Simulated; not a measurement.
## Ge_Al (0) in a 128-atom cell of AlH3 (Fd-3m)

Aim: the structure, spin and electronic states of Ge_Al in AlH3 (Fd-3m) with charge 0. The model is a cell of 128 host atoms with 1 Al taken out and 1 Ge put in.

Program: an electronic-structure code. Level of theory: plane-wave PAW DFT, LDA; relaxation and single points of a defect supercell. Results are calculated unless marked as measured.

## (1) Starting point

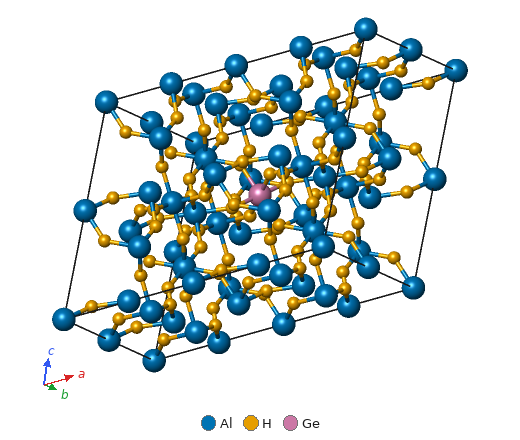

The starting structure, seen slightly off an axis (aluminium blue, hydrogen orange, germanium pink). Bonds to atoms that aren't drawn are left out. Some periodic images of atoms are drawn too.

The cell holds 128 atoms: 31 Al, 96 H and 1 Ge. Its edges and angles: a = 12.656 Å, b = 12.656 Å, c = 12.656 Å, α = 60.0°, β = 60.0°, γ = 60.0°. It derives from AlH3 (space group Fd-3m). Nearest the centre at fractional (0.562, 0.312, 0.312): Ge65 at 0.00 Å, H74 at 1.71 Å, H16 at 1.71 Å, H71 at 1.71 Å, H13 at 1.71 Å, H69 at 1.71 Å, H11 at 1.71 Å, Al68 at 3.16 Å.

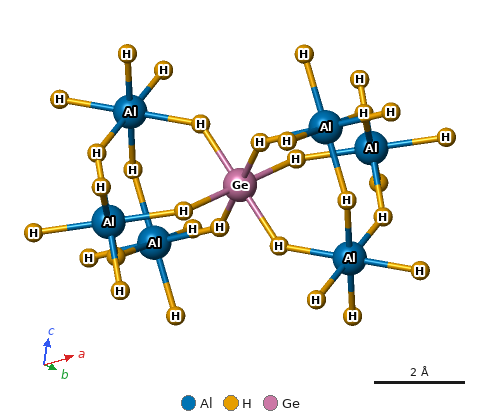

The atoms within 5 Å of the centre.

Known beforehand: the electronic dielectric constant, 3.71, and the static one, 7.72, computed on the host (DFPT, LDA).

The cell's shortest repeat is 12.7 Å.

The run is spin-polarised, with the moment locked to 1 μB.

## (2) Relaxation, LDA

Each atom starts 0.03 Å or so off its site in a random direction: a symmetric start keeps its symmetry, and would miss off-centre moves and Jahn–Teller distortions. Forces are taken at the zone centre alone. The electron count is odd, so at least one spin is unpaired; this run locks the moment at 1 μB.

The input, q0_M1.relax/input.yaml:

```yaml
crystal:
  lattice:
    - [0.0, 8.94912975, 8.94912975]
    - [8.94912975, 0.0, 8.94912975]
    - [8.94912975, 8.94912975, 0.0]
  atoms:
    - { symbol: Al, position: [0.0625, 0.3125, 0.3125] }
    - { symbol: Al, position: [0.3125, 0.0625, 0.3125] }
[... 1 atom line left out ...]
    - { symbol: Al, position: [0.3125, 0.3125, 0.3125] }
[... 1 atom line left out ...]
    - { symbol: H, position: [0.34873169, 0.34873169, 0.15126831] }
[... 1 atom line left out ...]
    - { symbol: H, position: [0.34873169, 0.15126831, 0.34873169] }
[... 1 atom line left out ...]
    - { symbol: H, position: [0.15126831, 0.34873169, 0.34873169] }
    - { symbol: H, position: [0.47373169, 0.47373169, 0.27626831] }
    - { symbol: H, position: [0.27626831, 0.27626831, 0.47373169] }
    - { symbol: H, position: [0.47373169, 0.27626831, 0.47373169] }
    - { symbol: H, position: [0.27626831, 0.47373169, 0.27626831] }
    - { symbol: H, position: [0.27626831, 0.47373169, 0.47373169] }
    - { symbol: H, position: [0.47373169, 0.27626831, 0.27626831] }
[... 2 atom lines left out ...]
    - { symbol: Al, position: [0.3125, 0.3125, 0.5625] }
[... 2 atom lines left out ...]
    - { symbol: H, position: [0.34873169, 0.34873169, 0.65126831] }
    - { symbol: H, position: [0.15126831, 0.34873169, 0.65126831] }
[... 1 atom line left out ...]
    - { symbol: H, position: [0.34873169, 0.15126831, 0.65126831] }
[... 3 atom lines left out ...]
    - { symbol: H, position: [0.47373169, 0.27626831, 0.97373169] }
[... 2 atom lines left out ...]
    - { symbol: H, position: [0.47373169, 0.27626831, 0.77626831] }
[... 1 atom line left out ...]
    - { symbol: Al, position: [0.3125, 0.5625, 0.3125] }
[... 2 atom lines left out ...]
    - { symbol: H, position: [0.15126831, 0.65126831, 0.34873169] }
[... 2 atom lines left out ...]
    - { symbol: H, position: [0.34873169, 0.65126831, 0.34873169] }
    - { symbol: H, position: [0.34873169, 0.65126831, 0.15126831] }
[... 1 atom line left out ...]
    - { symbol: H, position: [0.47373169, 0.97373169, 0.27626831] }
[... 15 atom lines left out ...]
    - { symbol: H, position: [0.47373169, 0.97373169, 0.77626831] }
[... 1 atom line left out ...]
    - { symbol: H, position: [0.47373169, 0.77626831, 0.97373169] }
[... 3 atom lines left out ...]
    - { symbol: Ge, position: [0.5625, 0.3125, 0.3125] }
    - { symbol: Al, position: [0.8125, 0.0625, 0.3125] }
    - { symbol: Al, position: [0.8125, 0.3125, 0.0625] }
    - { symbol: Al, position: [0.8125, 0.3125, 0.3125] }
    - { symbol: H, position: [0.65126831, 0.15126831, 0.34873169] }
    - { symbol: H, position: [0.84873169, 0.34873169, 0.15126831] }
    - { symbol: H, position: [0.65126831, 0.34873169, 0.15126831] }
    - { symbol: H, position: [0.84873169, 0.15126831, 0.34873169] }
    - { symbol: H, position: [0.84873169, 0.15126831, 0.15126831] }
    - { symbol: H, position: [0.65126831, 0.34873169, 0.34873169] }
[... 1 atom line left out ...]
    - { symbol: H, position: [0.77626831, 0.27626831, 0.47373169] }
[... 1 atom line left out ...]
    - { symbol: H, position: [0.77626831, 0.47373169, 0.27626831] }
[... 1 atom line left out ...]
    - { symbol: H, position: [0.97373169, 0.27626831, 0.27626831] }
[... 9 atom lines left out ...]
    - { symbol: H, position: [0.65126831, 0.34873169, 0.84873169] }
[... 1 atom line left out ...]
    - { symbol: H, position: [0.77626831, 0.27626831, 0.97373169] }
    - { symbol: H, position: [0.97373169, 0.27626831, 0.97373169] }
[... 1 atom line left out ...]
    - { symbol: H, position: [0.77626831, 0.47373169, 0.97373169] }
[... 5 atom lines left out ...]
    - { symbol: H, position: [0.65126831, 0.65126831, 0.34873169] }
[... 4 atom lines left out ...]
    - { symbol: H, position: [0.65126831, 0.84873169, 0.34873169] }
    - { symbol: H, position: [0.97373169, 0.97373169, 0.27626831] }
[... 2 atom lines left out ...]
    - { symbol: H, position: [0.77626831, 0.97373169, 0.27626831] }
    - { symbol: H, position: [0.77626831, 0.97373169, 0.47373169] }
[... 16 atom lines left out ...]
    - { symbol: H, position: [0.97373169, 0.77626831, 0.77626831] }
  host:
    repeats: [2, 2, 2]
    atoms:
      - { symbol: Al, position: [0.125, 0.625, 0.625] }
      - { symbol: Al, position: [0.625, 0.125, 0.625] }
      # ... 14 more atoms of the perfect host
basis:
  ecutwfc: 420
  xc_grid: 2
hamiltonian:
  xc: lda
kpoints:
  mp_grid: { grid: [1, 1, 1] }
magnetization:
  spin_polarized: true
  initial_magnetization: 1
  spin_locking: { lock_magnetization: hard }
scf:
  occupations: { method: fixed }
  max_iter: 60
output:
  forces: true
  charged_corrections:
    epsilon: 3.71
    static_epsilon: 7.72
    defect_position: [0.5625, 0.3125, 0.3125]
relax:
  f_tol: 0.02
  max_steps: 80
  random_displacement: { amplitude: 0.03, seed: 2021 }
checkpoint:
  write: "../q0_M1.relax.run"
  compress: false
  write_wavefunctions: true
  write_every: 100000
```

Command:

```console
> dft run input.yaml --threads 2 --pin off --max-ram 3768MiB --backend cpu --events-out ev --progress --plain --runs-dir out
```

Numbers of over 12 decimals in the logs are rounded to 6 here.

The program printed:

```text
[... repeated set-up lines and file paths are left out, and long positions are rounded to six places ...]
Engine: dft, aarch64-unknown-linux-gnu
Pseudopotentials: kind: paw
Pseudopotential: Al, paw, valence charge 3, recommended cutoff 420 eV (normal), Al.paw
Pseudopotential: H, paw, valence charge 1, recommended cutoff 420 eV (normal), H.paw
Pseudopotential: Ge, paw, valence charge 14, recommended cutoff 420 eV (normal), Ge.paw
Functional definition: SPW92
  exchange = slater_x
  correlation = pw_c
Crystal: 128 atoms, lattice volume = 1433.417 Å³
Basis set: ecut = 420 eV, 27941 PW (Γ), exchange–correlation on 180×180×180 points (8 copies of the dense FFT grid, shifted against one another)
Bands: 230, of which v1, the nominal top of the filled ones, is band 102 counted from 1 (101 counted from 0)
Symmetry: 1 space group operations
k-points: 1
Non-local potential: Al, projectors of the file, l = 0: 2, l = 1: 2, l = 2: 1
Non-local potential: H, projectors of the file, l = 0: 2, l = 1: 1
Non-local potential: Ge, projectors of the file, l = 0: 2, l = 1: 2, l = 2: 3, l = 3: 1
PAW form: soft (Blöchl's): semilocal exchange-correlation on the pseudo side does not see the compensation charge
PAW frozen core: Al, regenerated for the run's functional, and the local potential with it (the file was generated under x = pbe(κ = 0.804, μ = 0.219515), c = pbe(β = 0.066725))
PAW frozen core: Ge, regenerated for the run's functional, and the local potential with it (the file was generated under x = pbe(κ = 0.804, μ = 0.219515), c = pbe(β = 0.066725))
PAW one-centre angular grid: Al, 110 points (default); XC on 64 Gauss nodes
PAW one-centre angular grid: H, 110 points (default); XC on 64 Gauss nodes
PAW one-centre angular grid: Ge, 590 points (default); XC on 64 Gauss nodes
Initial density: superposition of atomic densities (chi_scale 0.1, normalization cell, long waves kept (reshape's long-wave potential 0.30 eV rms))
Starting moments: Σ|m| = 1 μB on 128 of 128 sites
Initial wavefunctions: pseudopotential atomic-orbital guess
Functional: x = slater, c = lda
SCF iter   1: F=—  HF=-21639.180166 eV  |F-HF|=—  |Δ(HF+E_count)|=         —  Δρ=3.75e-2 (↑3.68e-2 ↓3.75e-2)  dr2=7.25e1  dr2_m=1.73e-2  M=1.000 μB ∫|m|=1.031 μB  β_m=0.30  ethr=3.10e-3  ⟨swp⟩=4.0  Hψ=1492  notcnv=0  defer=240
preconditioner: auto → Resta (q_TF=auto, 1.970 Å⁻¹)  ε∞=2.4  [insulator: Δε(μ)=0.296 eV  Ē_g=11.494 eV  n_scr=168 (ndim 8)  ℏωp=13.6 eV  f_vac=0.010  ε∞_Penn≈2.4]
spin=Collinear: Resta preconditioning applied to the charge; magnetization (m = ρ↑ − ρ↓) channel mixes plain (no charge-response kernel on spin).
SCF iter   2: F=—  HF=-21624.013379 eV  |F-HF|=—  |Δ(HF+E_count)|=    1.52e1  Δρ=2.50e-2 (↑2.46e-2 ↓2.50e-2)  dr2=3.28e1  dr2_m=1.81e-2  M=1.000 μB ∫|m|=1.040 μB  β_m=0.60  ethr=3.10e-3  ⟨swp⟩=2.5  Hψ=691  notcnv=0  defer=246
SCF iter   3: F=—  HF=-21611.136076 eV  |F-HF|=—  |Δ(HF+E_count)|=    1.29e1  Δρ=2.60e-3 (↑2.60e-3 ↓2.58e-3)  dr2=6.53e-1  dr2_m=5.37e-4  M=1.000 μB ∫|m|=1.076 μB  β_m=0.57  ethr=3.10e-3  ⟨swp⟩=2.5  Hψ=562  notcnv=0  defer=245
SCF iter   4: F=—  HF=-21610.935236 eV  |F-HF|=—  |Δ(HF+E_count)|=   2.01e-1  Δρ=1.35e-3 (↑1.35e-3 ↓1.35e-3)  dr2=1.31e-1  dr2_m=1.56e-4  M=1.000 μB ∫|m|=1.059 μB  β_m=0.72  ethr=3.22e-4  ⟨swp⟩=2.5  Hψ=689  notcnv=0  defer=246
SCF iter   5: F=—  HF=-21610.979491 eV  |F-HF|=—  |Δ(HF+E_count)|=   4.43e-2  Δρ=3.36e-4 (↑3.36e-4 ↓3.17e-4)  dr2=1.39e-2  dr2_m=2.19e-5  M=1.000 μB ∫|m|=1.061 μB  β_m=0.74  ethr=6.43e-5  ⟨swp⟩=2.0  Hψ=427  notcnv=0  defer=253
SCF iter   6: F=—  HF=-21610.989113 eV  |F-HF|=—  |Δ(HF+E_count)|=   9.62e-3  Δρ=8.87e-5 (↑8.87e-5 ↓8.75e-5)  dr2=7.18e-4  dr2_m=8.54e-6  M=1.000 μB ∫|m|=1.062 μB  β_m=0.83  ethr=6.85e-6  ⟨swp⟩=2.0  Hψ=427  notcnv=0  defer=253
SCF iter   7: F=—  HF=-21610.990963 eV  |F-HF|=—  |Δ(HF+E_count)|=   1.85e-3  Δρ=2.45e-5 (↑2.45e-5 ↓2.33e-5)  dr2=4.57e-5  dr2_m=1.28e-7  M=1.000 μB ∫|m|=1.062 μB  β_m=0.88  ethr=3.54e-7  ⟨swp⟩=2.0  Hψ=661  notcnv=0  defer=246
SCF iter   8: F=—  HF=-21610.991075 eV  |F-HF|=—  |Δ(HF+E_count)|=   1.12e-4  Δρ=5.28e-6 (↑5.28e-6 ↓5.22e-6)  dr2=4.29e-6  dr2_m=7.43e-9  M=1.000 μB ∫|m|=1.062 μB  β_m=0.83  ethr=4.93e-9  ⟨swp⟩=4.0  Hψ=953  notcnv=0
SCF iter   9: F=-21610.991078 eV  HF=-21610.991078 eV  |F-HF|=4.36e-7  |Δ(HF+E_count)|=   2.66e-6  Δρ=1.31e-6 (↑1.31e-6 ↓1.20e-6)  dr2=1.36e-7  dr2_m=2.14e-9  M=1.000 μB ∫|m|=1.062 μB  ethr=2.11e-9  ⟨swp⟩=2.0  Hψ=847  notcnv=0
SCF 1 converged in 9 iterations: F = -21610.991078 eV  dr2 = 1.36e-7
  greatest PAW one-centre occupation: 0.999 electrons in one spin orbital (limit 2), on the Ge atom at site 64 (counted from 0), in its partial waves of l = 2
relax step   1: F+E_penalty+E_count = -21610.99107795 eV  Δ(F+E_penalty+E_count) = +0.000e0 eV  max|allowed force component| = 8.660e-1 eV/Å  Δτ_max = 0.0000 Å  (9 SCF iters, dr2 threshold 1.00e-5 eV, accepted)
[... the SCF cycles and remarks between the steps are left out from here to the last step ...]
relax step   2: F+E_penalty+E_count = -21611.46493943 eV  Δ(F+E_penalty+E_count) = -4.739e-1 eV  max|allowed force component| = 2.074e-1 eV/Å  Δτ_max = 0.0879 Å  (5 SCF iters, dr2 threshold 4.69e-5 eV, accepted)
relax step   3: F+E_penalty+E_count = -21611.51384053 eV  Δ(F+E_penalty+E_count) = -4.890e-2 eV  max|allowed force component| = 1.246e-2 eV/Å  Δτ_max = 0.0276 Å  (5 SCF iters, dr2 threshold 2.69e-6 eV, accepted)
iter 1 solved again at ethr=9.47e-10 eV; its pass at ethr=3.10e-3 eV (dr2=1.92e-6 eV) is discarded
SCF iter   1: F=—  HF=-21611.513841 eV  |F-HF|=—  |Δ(HF+E_count)|=         —  Δρ=4.93e-6 (↑4.93e-6 ↓4.86e-6)  dr2=1.92e-6  dr2_m=3.93e-9  M=1.000 μB ∫|m|=1.061 μB  β_m=0.30  ethr=9.47e-10  ⟨swp⟩=1.0  Hψ=1168  notcnv=0  defer=240
SCF iter   2: F=—  HF=-21611.513841 eV  |F-HF|=—  |Δ(HF+E_count)|=   1.99e-7  Δρ=3.24e-6 (↑3.23e-6 ↓3.24e-6)  dr2=9.19e-7  dr2_m=2.04e-9  M=1.000 μB ∫|m|=1.061 μB  β_m=0.47  ethr=9.47e-10  ⟨swp⟩=2.0  Hψ=386  notcnv=0  defer=240
SCF iter   3: F=—  HF=-21611.513841 eV  |F-HF|=—  |Δ(HF+E_count)|=   2.80e-7  Δρ=1.40e-6 (↑1.38e-6 ↓1.40e-6)  dr2=2.07e-7  dr2_m=3.44e-10  M=1.000 μB ∫|m|=1.061 μB  β_m=0.66  ethr=4.53e-10  ⟨swp⟩=2.0  Hψ=327  notcnv=0  defer=240
SCF iter   4: F=-21611.513841 eV  HF=-21611.513841 eV  |F-HF|=6.08e-9  |Δ(HF+E_count)|=   1.61e-7  Δρ=2.11e-7 (↑2.02e-7 ↓2.11e-7)  dr2=4.43e-9  dr2_m=5.64e-12  M=1.000 μB ∫|m|=1.061 μB  ethr=4.93e-11  ⟨swp⟩=3.0  Hψ=864  notcnv=0
SCF 4 converged in 4 iterations: F = -21611.513841 eV  dr2 = 4.43e-9
relax step   4: F+E_penalty+E_count = -21611.51384141 eV  Δ(F+E_penalty+E_count) = -8.779e-7 eV  max|allowed force component| = 1.247e-2 eV/Å  Δτ_max = 0.0000 Å  (4 SCF iters, accepted)
NSCF: frozen V_eff on 1 k-points
the band table was solved once a step of the walk had ended and its energy, with any forces and stress, was formed, with the checks that follow a solve (3076 applications of the Hamiltonian). They found nothing against the state; [...]
SCF converged after 4 iterations
Magnetization: 1.0000 μB (102.0000 up, 101.0000 down)
Absolute magnetization: 1.0367 μB (∫|ρ↑−ρ↓|, with the PAW one-centre terms)
Spin contamination: 0.0002 ħ² per cell (⟨S²⟩ above its minimum at these occupations)
Per-site moments (μB) at R_I (Å): [(0.00331279, 0.701597), (0.00136119, 0.704494), (0.00136027, 0.704443), [... 125 left out ...]
Free energy (F): -21611.513841 eV
Harris-Foulkes:  -21611.513841 eV  (|F-HF|=6.08e-9)
Internal energy: -21611.513841 eV  (E = F + TS)
E sigma→0 (E₀):  -21611.513841 eV
Fermi energy:    1.612512 (↑ 1.612512, ↓ 0.010812) eV
--- Per-component energies (eV) ---
  E_band       = -1012.579034
  E_kinetic    = 2184.270156
  E_local      = -7009.309559  (includes V_loc(G=0)·N_el)
  E_nonlocal   = 882.381240
  E_hartree    = 2759.142264
  E_xc         = -2147.253157
  E_vxc        = -2087.438660  (∫ρ·V_xc dr)
  E_paw        = -15730.407160  (= ΣΔE_a)
  E_vpaw       = -500.647726  (= ΣTr[D̂ρ^β])
  E_aug_tail   = -0.119762  (compensation charges beyond the density's cutoff)
  E_ewald      = -2553.853401
  E_core_change = 3.635539  (= ΣΔE_core)
  E_smearing   = -0.000000  (= −TS)
  E_closure    = -0.000000  (closes the sum)
  Σ components = -21611.513841   (vs F -21611.513841, Δ=0.00e0)
--- Forces (eV/Å), atoms counted from 1 ---
  atom   1  Al    -0.00680023     0.00525332     0.00199846
  atom   2  Al     0.00927610    -0.00202049    -0.00188808
  [... 1 atom left out ...]
  atom   4  Al     0.00299597     0.00973766     0.01020307
  [... 6 atoms left out ...]
  atom  11  H      0.00725993    -0.01062509    -0.00593117
  [... 1 atom left out ...]
  atom  13  H      0.00736707    -0.00136875    -0.00257673
  [... 2 atoms left out ...]
  atom  16  H      0.00007437    -0.00788554    -0.00103262
  [... 48 atoms left out ...]
  atom  65  Ge     0.00136732     0.00223824     0.00084297
  [... 1 atom left out ...]
  atom  67  Al     0.00327760     0.00836938    -0.00197783
  atom  68  Al     0.00342376    -0.01007388    -0.00664374
  atom  69  H     -0.00829712     0.00611082     0.00569895
  [... 1 atom left out ...]
  atom  71  H     -0.00546500     0.00234400    -0.00011891
  [... 2 atoms left out ...]
  atom  74  H     -0.00204476     0.00893731     0.00322529
  [... 54 atoms left out ...]
  max |Σ_I F_I| component: 1.89e-5 eV/Å
--- Band table (eV) ---
  k-point 0 ↑: bands = ["-23.8529", "-23.8527", "-23.8027", "-23.7890", [... 222 left out ...] "10.5955", "10.6000", "10.6375", "10.6587"]
  k-point 0 ↓: bands = ["-23.7979", "-23.7977", "-23.7475", "-23.7316", [... 222 left out ...] "10.6166", "10.6173", "10.6561", "10.6800"]
--- Relaxed structure (4 steps of the walk, 4 accepted, 0 SCFs on fresh bases) ---
  F+E_penalty+E_count = -21611.51384141 eV   max|allowed force component| = 1.247e-2 eV/Å
  atoms:
    - { symbol: Al, position: [0.061960, 0.312951, 0.312420] }
    - { symbol: Al, position: [0.311785, 0.062666, 0.312666] }
    [... 1 atom left out ...]
    - { symbol: Al, position: [0.306175, 0.314066, 0.314039] }
    [... 6 atoms left out ...]
    - { symbol: H, position: [0.470252, 0.474105, 0.277750] }
    [... 1 atom left out ...]
    - { symbol: H, position: [0.470145, 0.277790, 0.473892] }
    [... 2 atoms left out ...]
    - { symbol: H, position: [0.469865, 0.277718, 0.278230] }
    [... 48 atoms left out ...]
    - { symbol: Ge, position: [0.562141, 0.312559, 0.312462] }
    [... 1 atom left out ...]
    - { symbol: Al, position: [0.817759, 0.311404, 0.059484] }
    - { symbol: Al, position: [0.817828, 0.311382, 0.311011] }
    - { symbol: H, position: [0.654210, 0.151119, 0.347322] }
    [... 1 atom left out ...]
    - { symbol: H, position: [0.654168, 0.347490, 0.150908] }
    [... 2 atoms left out ...]
    - { symbol: H, position: [0.654217, 0.347557, 0.346875] }
    [... 54 atoms left out ...]
```

Run time: 94 s. Hardware: 2 threads of Arm Neoverse V2, shared host; peak memory 2.1 GiB; 3.1 min of CPU time.

The steps of the relaxation:

| step | energy less that of the first step (eV) | largest force component (eV/Å) |
| --- | --- | --- |
| 1 | 0.0000 | 0.8660 |
| 2 | -0.4739 | 0.2074 |
| 3 | -0.5228 | 0.0125 |
| 4 | -0.5228 | 0.0125 |

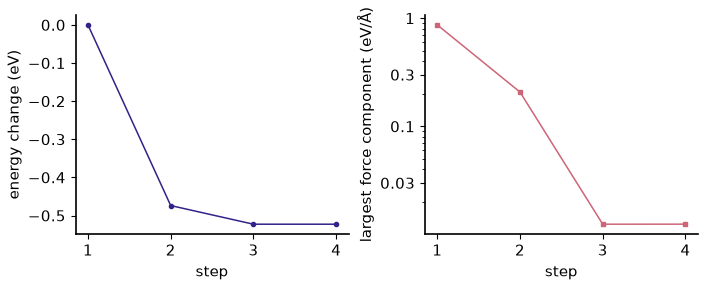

Energy and largest force along the relaxation.

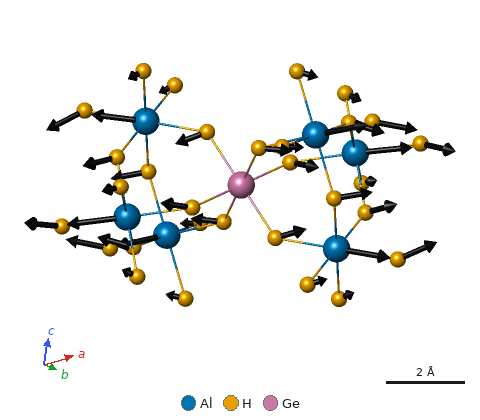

Displacements in the relaxation from the typed sites near the centre, exaggerated, the mean shift taken out; the longest in the cell stands for 0.06 Å.

The atoms that moved most (Å, from the sites as typed, ahead of the random displacement, the mean shift of all atoms taken out):

| atom | dx | dy | dz | length |
| --- | --- | --- | --- | --- |
| Al4 | 0.026 | -0.040 | -0.041 | 0.063 |
| Al66 | -0.039 | 0.039 | 0.025 | 0.061 |
| Al68 | -0.026 | 0.037 | 0.039 | 0.059 |
| Al67 | -0.039 | 0.023 | 0.039 | 0.059 |
| Al19 | 0.037 | -0.025 | -0.039 | 0.059 |
| Al34 | 0.037 | -0.038 | -0.024 | 0.059 |
| H10 | 0.043 | -0.020 | -0.021 | 0.052 |
| H107 | -0.020 | 0.019 | 0.041 | 0.049 |

The largest force component ends at 0.0125 eV/Å, within the tolerance of 0.02 eV/Å. The energy fell by 0.52 eV, counted from the randomly displaced start.

Neighbours of Ge65 at the end:

| atom | distance (Å) |
| --- | --- |
| H13 | 1.720 |
| H16 | 1.720 |
| H69 | 1.720 |
| H74 | 1.721 |
| H11 | 1.721 |
| H71 | 1.721 |
| Al34 | 3.218 |
| Al19 | 3.218 |
| Al67 | 3.218 |
| Al66 | 3.219 |
| Al68 | 3.219 |
| Al4 | 3.220 |

[end of part 1 of 2]

[Logs are printed without paths, hosts, clocks, repeated set-up lines and the standing remarks that a program may print on its own settings, such as how far it seeks lower states.]

[Hosts, paths, dates, database ids (printed as entryN), source tags and the programs' standing remarks are cut or masked in the printed files.]

[A defect's name tells the site on which it was built; relaxed atoms can leave that site.]

[For some hosts the program warned that the k-mesh of the response run may be too coarse for force constants and the static dielectric constant; such warnings are not shown here.]
